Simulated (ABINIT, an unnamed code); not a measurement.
## AlP (F-43m): G0W0 with ABINIT, start to end

Wanted: ground state, empty states, screening and self-energy for AlP (F-43m).

Method: PBE and many-body steps on it, plane waves, in ABINIT 10.8.3.

## Step 1: Starting point

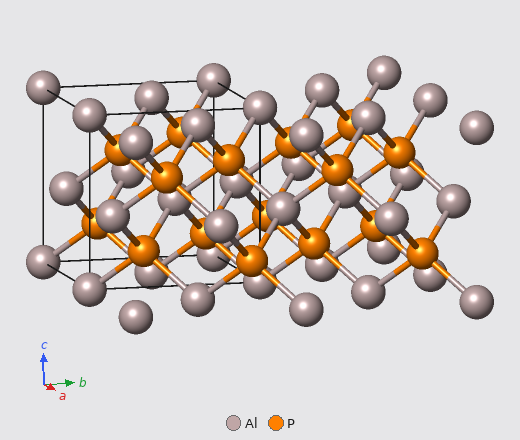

The starting structure, seen slightly off an axis (aluminium light grey, phosphorus orange). 2×2×1 cells are drawn. This picture shows the conventional cell, with its axes. Bonds to atoms that aren't drawn are left out. Some periodic images of atoms are drawn too.

The cell and positions are those that the Materials Project relaxed with its own functionals (PBE, PBE+U or r2SCAN), kept fixed.

## Step 2: Ground state

This step: ABINIT 10.8.3; DFT, PBE, plane waves, norm-conserving pseudopotentials.

The ground-state density comes first.

Input file run.abi:

```
acell 3*1.0 Angstrom
rprim 
  -0.000000000000 2.736483713000 2.736483713000
  2.736483713000 -0.000000000000 2.736483713000
  2.736483713000 2.736483713000 -0.000000000000
ntypat 2
znucl 13 15
natom 2
typat 1 2
xred 
  0.000000000000 0.000000000000 0.000000000000
  0.750000000000 0.750000000000 0.750000000000
pp_dirpath "pseudos"
pseudos "Al.upf, P.upf"
ecut 18
ngkpt 6 6 6
nshiftk 1
shiftk 0 0 0
kptopt 1
chksymbreak 0
nband 9
occopt 1
tolvrs 1e-10
nstep 60
prtwf 0
optforces 0
optstress 0
indata_prefix "in"
outdata_prefix "out"
tmpdata_prefix "tmp"
```

The run is started by

```sh
$ OMP_NUM_THREADS=1 mpirun -n 4 abinit run.abi > log
```

Numbers of over 12 decimals in the logs are rounded to 6 here.

Log:

```text
.Version 10.8.3 of ABINIT. v10.8.2 released Aug 2026.

 Symmetries : space group F-4 3 m (#216); Bravais cF (face-center cubic)
================================================================================
 Values of the parameters that define the memory need of the present run
     intxc =       0    ionmov =       0      iscf =       7    lmnmax =       6
     lnmax =       6     mgfft =      30  mpssoang =       3    mqgrid =    3001
     natom =       2  nloc_mem =       1    nspden =       1   nspinor =       1
    nsppol =       1      nsym =      24    n1xccc =    2501    ntypat =       2
    occopt =       1   xclevel =       2
-    mband =           9        mffmem =           1         mkmem =           4
       mpw =        1018          nfft =       27000          nkpt =          16
================================================================================
  Rough estimation (10% accuracy) of disk space for files :
================================================================================

--------------------------------------------------------------------------------
------------- Echo of variables that govern the present computation ------------
--------------------------------------------------------------------------------
 -outvars: echo values of preprocessed input variables --------
            acell      1.8897261259E+00  1.8897261259E+00  1.8897261259E+00 Bohr

      chksymbreak           0
             ecut      1.80000000E+01 Hartree
-          fftalg         312

              ixc     -101130
              kpt      0.00000000E+00  0.00000000E+00  0.00000000E+00
                       1.66666667E-01  0.00000000E+00  0.00000000E+00
                       3.33333333E-01  0.00000000E+00  0.00000000E+00
                       5.00000000E-01  0.00000000E+00  0.00000000E+00
                       1.66666667E-01  1.66666667E-01  0.00000000E+00
                       3.33333333E-01  1.66666667E-01  0.00000000E+00
                       5.00000000E-01  1.66666667E-01  0.00000000E+00
                      -3.33333333E-01  1.66666667E-01  0.00000000E+00
                      -1.66666667E-01  1.66666667E-01  0.00000000E+00
   [... 5 further rows ...]
                      -3.33333333E-01  3.33333333E-01  1.66666667E-01
                      -3.33333333E-01  5.00000000E-01  1.66666667E-01
         kptrlatt        6    0    0      0    6    0      0    0    6
          kptrlen      4.38791275E+01
P           mkmem           4
            natom           2
            nband           9
            ngfft          30      30      30
             nkpt          16
            nstep          60
             nsym          24
           ntypat           2
              occ      2.000000  2.000000  2.000000  2.000000  0.000000  0.000000
[...]
optforces           0
        optstress           0
            prtwf           0
            rprim     -0.0000000000E+00  2.7364837130E+00  2.7364837130E+00
[...]
spgroup         216

           tolvrs      1.00000000E-10

             xred      0.0000000000E+00  0.0000000000E+00  0.0000000000E+00
[...]
znucl       13.00000   15.00000

================================================================================

 chkinp: Checking input parameters for consistency.

================================================================================
== DATASET  1 ==================================================================
-   mpi_nproc: 4, omp_nthreads: 1 (-1 if OMP is not activated)

--- !DatasetInfo
iteration_state: {dtset: 1, }
dimensions: {natom: 2, nkpt: 16, mband: 9, nsppol: 1, nspinor: 1, nspden: 1, mpw: 1018, }
cutoff_energies: {ecut:  18.0, pawecutdg:  -1.0, }
electrons: {nelect:   8.00000000E+00, charge:   0.00000000E+00, occopt:   1.00000000E+00, tsmear:   1.00000000E-02, }

 Real(R)+Recip(G) space primitive vectors, cartesian coordinates (Bohr,Bohr^-1):
 R(1)=  0.0000000  5.1712048  5.1712048  G(1)= -0.0966893  0.0966893  0.0966893
 R(2)=  5.1712048  0.0000000  5.1712048  G(2)=  0.0966893 -0.0966893  0.0966893
 R(3)=  5.1712048  5.1712048  0.0000000  G(3)=  0.0966893  0.0966893 -0.0966893
 Unit cell volume ucvol=  2.7657008E+02 bohr^3
 Angles (23,13,12)=  6.00000000E+01  6.00000000E+01  6.00000000E+01 degrees

 getcut: wavevector=  0.0000  0.0000  0.0000  ngfft=  30  30  30
         ecut(hartree)=     18.000   => boxcut(ratio)=   2.15028

--- Pseudopotential description ------------------------------------------------
- Al Generated using ONCVPSP code by D. R. Hamann
- 13.00000   3.00000  171031                  znucl, zion, pspdat
12 -101130 2 -1 1876                          pspcod,pspxc,lmax,lloc,mmax
     nproj     2     2     2
  pspatm : epsatm=    4.08140545
         --- l  ekb(1:nproj) -->
[...]
pspatm: atomic psp has been read  and splines computed

- P Generated using ONCVPSP code by D. R. Hamann
- 15.00000   5.00000  171031                  znucl, zion, pspdat
12 -101130 2 -1 1298                          pspcod,pspxc,lmax,lloc,mmax
     nproj     2     2     2
  pspatm : epsatm=    8.05910421
         --- l  ekb(1:nproj) -->
[...]
2   -3.154982   -0.827415
 pspatm: atomic psp has been read  and splines computed

   9.71240773E+01                                ecore*ucvol(ha*bohr**3)
--------------------------------------------------------------------------------

_setup2: Arith. and geom. avg. npw (full set) are    1007.847    1007.817

================================================================================

--- !BeginCycle
iteration_state: {dtset: 1, }
solver: {iscf: 7, nstep: 60, nline: 4, wfoptalg: 0, }
tolerances: {tolvrs: 1.00E-10, }

     iter   Etot(hartree)      deltaE(h)  residm     vres2
 ETOT  1  -9.271595    -9.272E+00 2.919E-02 3.310E+01
 ETOT  2  -9.287812    -1.622E-02 1.366E-03 1.595E+00
 ETOT  3  -9.288314    -5.019E-04 4.951E-04 1.189E-02
 ETOT  4  -9.288316    -1.892E-06 6.503E-05 9.839E-04
 ETOT  5  -9.288316    -1.088E-07 3.692E-05 4.285E-05
 ETOT  6  -9.288316    -3.505E-09 8.084E-05 2.728E-07
 ETOT  7  -9.288316    -2.051E-11 1.120E-05 4.872E-09
 ETOT  8  -9.288316    -3.801E-13 9.513E-05 2.872E-10
 ETOT  9  -9.288316     3.553E-15 1.164E-05 5.557E-12

 At SCF step    9       vres2   =  5.56E-12 < tolvrs=  1.00E-10 =>converged.

--- !ResultsGS
iteration_state: {dtset: 1, }
comment   : Summary of ground state results
lattice_vectors:
- [ -0.0000000,   5.1712048,   5.1712048, ]
- [  5.1712048,  -0.0000000,   5.1712048, ]
- [  5.1712048,   5.1712048,  -0.0000000, ]
lattice_lengths: [   7.31319,    7.31319,    7.31319, ]
lattice_angles: [ 60.000,  60.000,  60.000, ] # degrees, (23, 13, 12)
lattice_volume:   2.7657008E+02
convergence: {deltae:  3.553E-15, res2:  5.557E-12, residm:  1.164E-05, diffor:  0.000E+00, }
etotal    :  -9.28831606E+00
entropy   :   0.00000000E+00
fermie    :   1.38700352E-01
cartesian_stress_tensor: null
pressure_GPa: null
xred      :
- [  0.0000E+00,   0.0000E+00,   0.0000E+00, Al]
- [  7.5000E-01,   7.5000E-01,   7.5000E-01,  P]
cartesian_forces: null
force_length_stats: {min: null, max: null, mean: null, }

 Integrated electronic density in atomic spheres:
 ------------------------------------------------
 Atom  Sphere_radius  Integrated_density
    1        2.00000          0.92277139
    2        2.00000          2.87110995
================================================================================

 ----iterations are completed or convergence reached----

 Mean square residual over all n,k,spin=   13.520E-08; max=  11.636E-06
 reduced coordinates (array xred) for    2 atoms
       0.000000000000      0.000000000000      0.000000000000
       0.750000000000      0.750000000000      0.750000000000
 rms dE/dt=  0.0000E+00; max dE/dt=  0.0000E+00; dE/dt below (all hartree)
    1       0.000000000000      0.000000000000      0.000000000000
    2       0.000000000000      0.000000000000      0.000000000000

 cartesian coordinates (angstrom) at end:
    1      0.000000     0.000000     0.000000
    2      4.104726     4.104726     4.104726
 length scales=  1.889726125908  1.889726125908  1.889726125908 bohr
              =  1.000000000000  1.000000000000  1.000000000000 angstroms
 prteigrs : about to open file out_EIG
 Fermi (or HOMO) energy (hartree) =   0.13870   Average Vxc (hartree)=  -0.33197
 Eigenvalues (hartree) for nkpt=  16  k points:
 kpt#   1, nband=  9, wtk=  0.00463, kpt=  0.0000  0.0000  0.0000 (reduced coord)
  -0.28277    0.13870    0.13870    0.13870    0.25714    0.30584    0.30584    0.30584
   0.46234
 prteigrs : prtvol=0 or 1, do not print more k-points.

--- !EnergyTerms
iteration_state     : {dtset: 1, }
comment             : Components of total free energy in Hartree
kinetic             :  3.38843243021804E+00
hartree             :  9.28254926937726E-01
xc                  : -3.14767749432596E+00
Ewald energy        : -8.69929725170264E+00
psp_core            :  3.51173475061541E-01
local_psp           : -3.51365468136577E+00
non_local_psp       :  1.40445253810723E+00
total_energy        : -9.28831605706985E+00
total_energy_eV     : -2.52747955803675E+02
band_energy         : -1.92329698213352E-01

== END DATASET(S) ==============================================================
================================================================================

 -outvars: echo values of variables after computation  --------
           etotal     -9.2883160571E+00
            nband           9
             nkpt          16
          spgroup         216
 [... the other variables as echoed above ...]

 Calculation completed.
```

Run time: 3.7 s. Hardware: 4 MPI ranks of Intel Xeon 6975P-C (Granite Rapids), shared host; peak memory 0.28 GiB; 13 s of CPU time.

This step gave:

* total energy: -252.7480 eV
* gap: 1.588 eV
* k of the valence top: 0, 0, 0
* k of the conduction bottom: 0.5, 0.5, 0
* least direct gap: 3.223 eV

The gap is indirect, with the least direct gap 1.64 eV higher.

## Step 3: Bands along the symmetry lines

Levels along a band path, at the cheap level, show where the edges lie and whether the meshes to come will hold them.

Input file run.abi:

```
acell 3*1.0 Angstrom
rprim 
  -0.000000000000 2.736483713000 2.736483713000
  2.736483713000 -0.000000000000 2.736483713000
  2.736483713000 2.736483713000 -0.000000000000
ntypat 2
znucl 13 15
natom 2
typat 1 2
xred 
  0.000000000000 0.000000000000 0.000000000000
  0.750000000000 0.750000000000 0.750000000000
pp_dirpath "pseudos"
pseudos "Al.upf, P.upf"
ecut 18
iscf -2
irdden 1
kptopt 0
nkpt 50
kpt 
  0.00000000 0.00000000 0.00000000
  -0.06250000 -0.06250000 0.00000000
  -0.12500000 -0.12500000 0.00000000
  -0.18750000 -0.18750000 0.00000000
  -0.25000000 -0.25000000 0.00000000
  -0.31250000 -0.31250000 0.00000000
  -0.37500000 -0.37500000 0.00000000
  -0.43750000 -0.43750000 0.00000000
  -0.50000000 -0.50000000 0.00000000
  -0.48437500 -0.48437500 0.03125000
  -0.46875000 -0.46875000 0.06250000
  -0.45312500 -0.45312500 0.09375000
  -0.43750000 -0.43750000 0.12500000
  -0.42187500 -0.42187500 0.15625000
  -0.40625000 -0.40625000 0.18750000
  -0.39062500 -0.39062500 0.21875000
  -0.37500000 -0.37500000 0.25000000
  -0.37500000 0.00000000 0.37500000
  -0.32812500 0.00000000 0.32812500
  -0.28125000 0.00000000 0.28125000
  -0.23437500 0.00000000 0.23437500
  -0.18750000 0.00000000 0.18750000
  -0.14062500 0.00000000 0.14062500
  -0.09375000 0.00000000 0.09375000
  -0.04687500 0.00000000 0.04687500
  0.00000000 0.00000000 0.00000000
  0.00000000 0.00000000 0.06250000
  0.00000000 0.00000000 0.12500000
  0.00000000 0.00000000 0.18750000
  0.00000000 0.00000000 0.25000000
  0.00000000 0.00000000 0.31250000
  0.00000000 0.00000000 0.37500000
  0.00000000 0.00000000 0.43750000
  0.00000000 0.00000000 0.50000000
  -0.06250000 -0.03125000 0.46875000
  -0.12500000 -0.06250000 0.43750000
  -0.18750000 -0.09375000 0.40625000
  -0.25000000 -0.12500000 0.37500000
  -0.31250000 -0.15625000 0.34375000
  -0.37500000 -0.18750000 0.31250000
  -0.43750000 -0.21875000 0.28125000
  -0.50000000 -0.25000000 0.25000000
  -0.50000000 -0.28125000 0.21875000
  -0.50000000 -0.31250000 0.18750000
  -0.50000000 -0.34375000 0.15625000
  -0.50000000 -0.37500000 0.12500000
  -0.50000000 -0.40625000 0.09375000
  -0.50000000 -0.43750000 0.06250000
  -0.50000000 -0.46875000 0.03125000
  -0.50000000 -0.50000000 0.00000000
istwfk *1
nband 11
nbdbuf 2
tolwfr 1e-08
nstep 40
prtwf 0
prtvol 0
indata_prefix "in"
outdata_prefix "out"
tmpdata_prefix "tmp"
```

Log:

```text
.Version 10.8.3 of ABINIT. v10.8.2 released Aug 2026.

 Symmetries : space group F-4 3 m (#216); Bravais cF (face-center cubic)
[... echo of the input left out ...]
== DATASET  1 ==================================================================
-   mpi_nproc: 4, omp_nthreads: 1 (-1 if OMP is not activated)

--- !DatasetInfo
iteration_state: {dtset: 1, }
dimensions: {natom: 2, nkpt: 50, mband: 11, nsppol: 1, nspinor: 1, nspden: 1, mpw: 1036, }
cutoff_energies: {ecut:  18.0, pawecutdg:  -1.0, }
electrons: {nelect:   8.00000000E+00, charge:   0.00000000E+00, occopt:   1.00000000E+00, tsmear:   1.00000000E-02, }

 Real(R)+Recip(G) space primitive vectors, cartesian coordinates (Bohr,Bohr^-1):
 R(1)=  0.0000000  5.1712048  5.1712048  G(1)= -0.0966893  0.0966893  0.0966893
 R(2)=  5.1712048  0.0000000  5.1712048  G(2)=  0.0966893 -0.0966893  0.0966893
 R(3)=  5.1712048  5.1712048  0.0000000  G(3)=  0.0966893  0.0966893 -0.0966893
 Unit cell volume ucvol=  2.7657008E+02 bohr^3
 Angles (23,13,12)=  6.00000000E+01  6.00000000E+01  6.00000000E+01 degrees

 getcut: wavevector=  0.0000  0.0000  0.0000  ngfft=  30  30  30
         ecut(hartree)=     18.000   => boxcut(ratio)=   2.15028

--- Pseudopotential description ------------------------------------------------
- Al Generated using ONCVPSP code by D. R. Hamann
- 13.00000   3.00000  171031                  znucl, zion, pspdat
12 -101130 2 -1 1876                          pspcod,pspxc,lmax,lloc,mmax
     nproj     2     2     2
  pspatm : epsatm=    4.08140545
         --- l  ekb(1:nproj) -->
             0    5.126667    0.728291
             1    7.287548    0.832437
             2   -2.770497   -0.637722
 pspatm: atomic psp has been read  and splines computed

- P Generated using ONCVPSP code by D. R. Hamann
- 15.00000   5.00000  171031                  znucl, zion, pspdat
12 -101130 2 -1 1298                          pspcod,pspxc,lmax,lloc,mmax
     nproj     2     2     2
  pspatm : epsatm=    8.05910421
         --- l  ekb(1:nproj) -->
[...]
pspatm: atomic psp has been read  and splines computed

--------------------------------------------------------------------------------

================================================================================
 prteigrs : about to open file out_EIG
 Non-SCF case, kpt    1 (  0.00000  0.00000  0.00000), residuals and eigenvalues=
  1.41E-09  2.68E-09  3.92E-09  5.37E-09  3.60E-09  3.21E-09  4.69E-09  2.37E-09
[...]
-2.8277E-01  1.3870E-01  1.3870E-01  1.3870E-01  2.5714E-01  3.0584E-01
  3.0584E-01  3.0584E-01  4.6234E-01  4.6234E-01  5.1521E-01
 Non-SCF case, kpt    2 ( -0.06250 -0.06250  0.00000), residuals and eigenvalues=
  7.49E-10  2.88E-09  2.53E-09  6.08E-09  8.76E-09  4.61E-09  2.78E-09  4.24E-09
[...]
-2.8065E-01  1.2581E-01  1.3376E-01  1.3376E-01  2.7077E-01  2.9941E-01
[...]
1.52E-09  2.18E-09  1.82E-09  9.28E-09  9.66E-09  4.26E-09  8.34E-09  9.05E-09
[...]
-2.7438E-01  9.7695E-02  1.2148E-01  1.2148E-01  2.8341E-01  2.9768E-01
  3.3451E-01  3.3451E-01  4.1151E-01  4.7309E-01  5.5477E-01
[...]
Non-SCF case, kpt   49 ( -0.50000 -0.46875  0.03125), residuals and eigenvalues=
[...]
-1.9761E-01 -5.5097E-02  6.0245E-02  6.0589E-02  1.9989E-01  2.3245E-01
  5.3294E-01  5.4029E-01  5.5775E-01  5.7783E-01  6.0176E-01
 Non-SCF case, kpt   50 ( -0.50000 -0.50000  0.00000), residuals and eigenvalues=
[...]
-1.9768E-01 -5.5507E-02  6.1870E-02  6.1870E-02  1.9704E-01  2.2954E-01
  5.4267E-01  5.4267E-01  5.7828E-01  5.8022E-01  5.8022E-01

--- !ResultsGS
iteration_state: {dtset: 1, }
comment   : Summary of ground state results
lattice_vectors:
- [ -0.0000000,   5.1712048,   5.1712048, ]
- [  5.1712048,  -0.0000000,   5.1712048, ]
- [  5.1712048,   5.1712048,  -0.0000000, ]
lattice_lengths: [   7.31319,    7.31319,    7.31319, ]
lattice_angles: [ 60.000,  60.000,  60.000, ] # degrees, (23, 13, 12)
lattice_volume:   2.7657008E+02
convergence: {deltae:  0.000E+00, res2:  0.000E+00, residm:  9.996E-09, diffor:  0.000E+00, }
etotal    :  -9.28831606E+00
entropy   :   0.00000000E+00
fermie    :   1.38700352E-01
cartesian_stress_tensor: null
pressure_GPa: null
xred      :
- [  0.0000E+00,   0.0000E+00,   0.0000E+00, Al]
- [  7.5000E-01,   7.5000E-01,   7.5000E-01,  P]
cartesian_forces: null
force_length_stats: {min: null, max: null, mean: null, }

 Integrated electronic density in atomic spheres:
 ------------------------------------------------
 Atom  Sphere_radius  Integrated_density
[...]
================================================================================

 ----iterations are completed or convergence reached----

 Mean square residual over all n,k,spin=   52.035E-10; max=  99.960E-10
 reduced coordinates (array xred) for    2 atoms
[...]
cartesian coordinates (angstrom) at end:
    1      0.000000     0.000000     0.000000
    2      4.104726     4.104726     4.104726
 length scales=  1.889726125908  1.889726125908  1.889726125908 bohr
              =  1.000000000000  1.000000000000  1.000000000000 angstroms
 prteigrs : about to open file out_EIG
 Eigenvalues (hartree) for nkpt=  50  k points:
 kpt#   1, nband= 11, wtk=  1.00000, kpt=  0.0000  0.0000  0.0000 (reduced coord)
[...]
kpt#   2, nband= 11, wtk=  1.00000, kpt= -0.0625 -0.0625  0.0000 (reduced coord)
[...]
kpt#   3, nband= 11, wtk=  1.00000, kpt= -0.1250 -0.1250  0.0000 (reduced coord)
[...]
kpt#  49, nband= 11, wtk=  1.00000, kpt= -0.5000 -0.4687  0.0313 (reduced coord)
  -0.19761   -0.05510    0.06024    0.06059    0.19989    0.23245    0.53294    0.54029
   0.55775    0.57783    0.60176
 kpt#  50, nband= 11, wtk=  1.00000, kpt= -0.5000 -0.5000  0.0000 (reduced coord)
  -0.19768   -0.05551    0.06187    0.06187    0.19704    0.22954    0.54267    0.54267
   0.57828    0.58022    0.58022

== END DATASET(S) ==============================================================
================================================================================

 -outvars: echo values of variables after computation  --------
            nband          11
             nkpt          50
          spgroup         216
 [... the other variables as echoed above ...]

 Calculation completed.
```

Wall time 4.4 s (4 MPI ranks); peak memory 0.26 GiB; 15 s of CPU time.

Numbers from this step:

- gap: 1.588 eV
- k of the valence top: 0, 0, 0
- k of the conduction bottom: -0.5, -0.5, 0
- least direct gap: 3.223 eV

The gap is 1.588 eV, as in the run before at this level.

Electronic bands along the path, in eV, zero at the top of the highest filled band; v1 is the highest filled band, c1 the lowest empty one:

```csv
point,v4,v3,v2,v1,c1,c2,c3,c4
Γ,-11.47,0.00,0.00,0.00,3.22,4.55,4.55,4.55
X,-9.15,-5.28,-2.09,-2.09,1.59,2.47,10.99,10.99
U,-9.18,-5.00,-3.39,-1.72,2.44,5.10,8.42,8.69
jump to K,-9.18,-5.00,-3.39,-1.72,2.44,5.10,8.42,8.69
Γ,-11.47,0.00,0.00,0.00,3.22,4.55,4.55,4.55
L,-9.81,-5.50,-0.76,-0.76,2.78,4.81,4.81,8.25
W,-9.10,-4.90,-3.15,-2.79,4.32,5.90,6.14,6.35
X,-9.15,-5.28,-2.09,-2.09,1.59,2.47,10.99,10.99
```

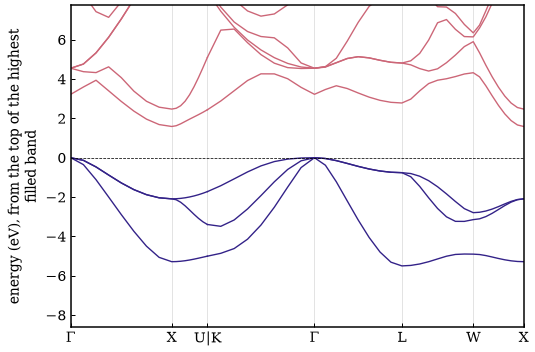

Electronic bands along the path; lines of filled and empty bands in two colours.

[end of part 1 of 2]

[Paths, hosts, dates, memory and timing lines, banners, echoed tables and standing remarks are left out of the program output.]

[Logs are printed without paths, hosts, clocks, repeated set-up lines and the standing remarks that a program may print on its own settings, such as how far it seeks lower states.]

[Runs of the session that timed out or met a known fault of the program may be left out.]

[Hosts, paths, dates, database ids (printed as entryN), source tags and the programs' standing remarks are cut or masked in the printed files.]

[G0W0 gaps are taken among the corrected bands and points alone; a level outside them can change the order at an edge.]

[Where the unnamed code stands beside ABINIT at settings called matched, ABINIT's density can come from a denser mesh and the files from another edition; pairs whose starting gaps differed by over 0.03 eV were left out, so agreement reads better than it is.]
